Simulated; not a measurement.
# ScCo2Si2: one candidate structure

Aim: relax ScCo2Si2 from this start, structure listed in a database for this formula (I4/mmm, No. 139), and see where it ends.

Method: DFT PBEsol, scalar-relativistic, plane waves, PAW.

**1. The system as given**

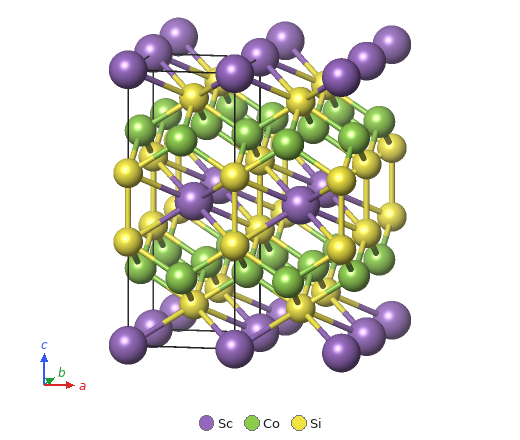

Start, viewed slightly off an axis; scandium purple, cobalt green, silicon yellow. 2×2×1 cells are drawn. Atoms on the faces are drawn again on the opposite ones. The cell drawn here is the conventional one.

As a file:

```cif
data_structure
_symmetry_space_group_name_H-M 'I4/mmm'
_symmetry_Int_Tables_number 139
_cell_length_a 3.7492
_cell_length_b 3.7492
_cell_length_c 9.5391
_cell_angle_alpha 90.000
_cell_angle_beta 90.000
_cell_angle_gamma 90.000
_cell_volume 134.09
loop_
_atom_site_label
_atom_site_type_symbol
_atom_site_symmetry_multiplicity
_atom_site_Wyckoff_symbol
_atom_site_fract_x
_atom_site_fract_y
_atom_site_fract_z
_atom_site_occupancy
Sc1 Sc 2 a 0.00000 0.00000 0.00000 1
Co1 Co 4 d 0.50000 0.00000 0.25000 1
Si1 Si 4 e 0.50000 0.50000 0.12472 1
```

**2. Probe: one point at the start**

The input, input.yaml:

```yaml
crystal:
  lattice:
    - [-1.8746087095, 1.8746087095, 4.76953987]
    - [1.8746087095, -1.8746087095, 4.76953987]
    - [1.8746087095, 1.8746087095, -4.76953987]
  atoms:
    - { symbol: Sc, position: [0.0, 0.0, 0.0] }
    - { symbol: Co, position: [0.25, 0.75, 0.5], spin: 3.0 }
    - { symbol: Co, position: [0.75, 0.25, 0.5], spin: 3.0 }
    - { symbol: Si, position: [0.62471662, 0.62471662, 0.0] }
    - { symbol: Si, position: [0.37528338, 0.37528338, 0.0] }
basis:
  ecutwfc: 420
kpoints:
  mp_grid: { grid: [6, 6, 6] }
hamiltonian:
  xc: pbesol
scf:
  occupations: { method: gaussian, width: 0.1 }
  lower_state_search: "off"
output:
  forces: true
  stress: true
  eigenvalues: true
  populations: true
magnetization:
  spin_polarized: true
```

The run is started by

```sh
$ dft run input.yaml --threads 1 --pin off --max-ram 2560MiB --backend cpu --events-out ev --progress --plain --runs-dir out
```

The program printed, cut to the lines that bear on the results:

```text
Warning: RAYON_NUM_THREADS=1 ignored (pool sized by the plan → 1); use --threads N
[...]
Pseudopotentials: kind: paw
Pseudopotential: Sc, paw, valence charge 11, recommended cutoff 420 eV (normal), Sc.paw
Pseudopotential: Co, paw, valence charge 17, recommended cutoff 420 eV (normal), Co.paw
Pseudopotential: Si, paw, valence charge 4, recommended cutoff 420 eV (normal), Si.paw
Functional definition: PBEsol
[...]
Crystal: 5 atoms, lattice volume = 67.044 Å³
Basis set: ecut = 420 eV, 1299 PW (Γ), FFT grids on a1+a3, a2+a3, a3, exchange–correlation on 54×54×80 points (8 copies of the dense FFT grid, shifted against one another)
Bands: 36, of which v1, the nominal top of the filled ones, is band 27 counted from 1 (26 counted from 0)
Symmetry: 16 space group operations
Space group: I4/mmm (ITA 139), of the structure as read, at distance tolerance 4.1e-5 Å
[...]
WARN: the starting moments were not kept: the SCF closed with an absolute magnetisation of 1.0e-5 μB, where they sum to 6 μB in size (2 sites). That is at most 0.1 of that sum. Measured as dr2_m measures the in/out step, that magnetisation stands 4.7e-11 eV from none, at or under the [...]
E sigma→0 (E₀):  -13544.651917 eV
Entropy (-TS):   -0.007503 eV (-1.501 meV/atom)
Fermi energy:    13.783832 eV
[...]
--- Forces (eV/Å), atoms counted from 1 ---
  atom   1  Sc     0.00000000     0.00000000    -0.00000000
  atom   2  Co     0.00000000    -0.00000000     0.00000000
  atom   3  Co     0.00000000     0.00000000     0.00000000
  atom   4  Si     0.00000000    -0.00000000    -0.01298397
  atom   5  Si     0.00000000    -0.00000000     0.01298397
[...]
--- Stress (GPa, compression-positive) ---
       -2.158006       0.000000      -0.000000
        0.000000      -2.158006      -0.000000
        0.000000       0.000000      -1.703036
  P = ⅓ Tr σ = -2.0063 GPa (-20.063 kbar)
--- Band table (eV; the first three rows and the last of 60) ---
[...]
--- Löwdin populations: 5 sites ---
  site symbol       q [e]    m [muB]
     0     Sc     10.4020    -0.0000
     1     Co     16.6215    -0.0000
     2     Co     16.6215    -0.0000
     3     Si      4.3728     0.0000
     4     Si      4.3728     0.0000
  spilling = 0.011501 (of n_electrons = 53.000000)
```

Wall time 15 s (1 thread of Arm Neoverse V2, shared host); peak memory 0.41 GiB.

Site by site:

```
atom  Löwdin electrons
 Sc1             10.40
 Co2             16.62
 Co3             16.62
 Si4              4.37
 Si5              4.37
```

The Löwdin counts miss 0.61 of the 53 electrons, which the atomic orbitals do not span, so they are no charges.

From the probe: pressure -2.0 GPa, largest force 0.01 eV/Å, gap on this mesh none (metal). The gap decides the next run's mesh: 14×14×14 points.

[end of part 1 of 3]
